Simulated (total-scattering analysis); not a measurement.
# Thermal motion in the corundum-type solid solution (Fe₀.₃₉,Al₀.₃₃,Cr₀.₂₈)₂O₃

720 atoms of the corundum-type solid solution (Fe₀.₃₉,Al₀.₃₃,Cr₀.₂₈)₂O₃ were heated step by step at zero pressure. The method: classical molecular dynamics, Morse and Coulomb pair potential with partial charges (Pedone, Malavasi, Menziani, Cormack and Segre, J. Phys. Chem. B 110, 11780 (2006)). On the left stands the X-ray G(r) at three temperatures, each an average over 5.2 ps, on the right the mean square displacement along one direction. The run at 2530 K is left out, neither a sound crystal nor a full liquid.

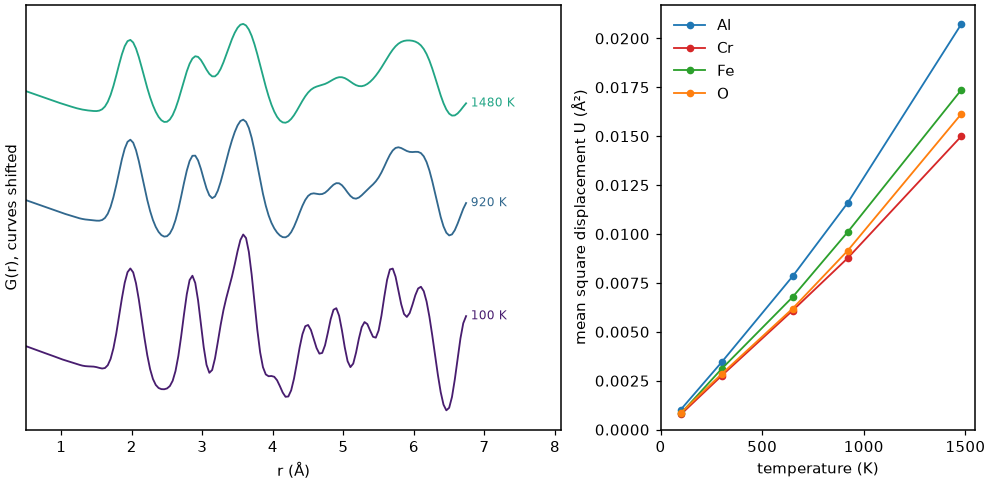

The peaks of G(r) are the distances between atoms; small ripples between them can come from the limited range of Q. Heating makes them wider and lower, since every atom swings further: U of O grows from 0.0028 Å² at 300 K to 0.016 Å² at 1480 K. Over that range T rises 4.9-fold and U between 5.5-fold (Cr) and 6.0-fold (Al), more than in proportion, since the vibrations aren't quite harmonic. The motion is classical, so U goes to zero with the temperature; real atoms keep their zero-point motion. None of the runs shown melted in its few picoseconds. A small perfect crystal without a surface can be heated well beyond its melting point before it melts.

Unless a measurement is named, the values are calculated.

The run (LAMMPS, dynamics of 58027 steps in all, Al94Cr81Fe113O432, 720 atoms) took 3.6 min on 1 thread of Intel Xeon Platinum 8488C (Sapphire Rapids), shared host.
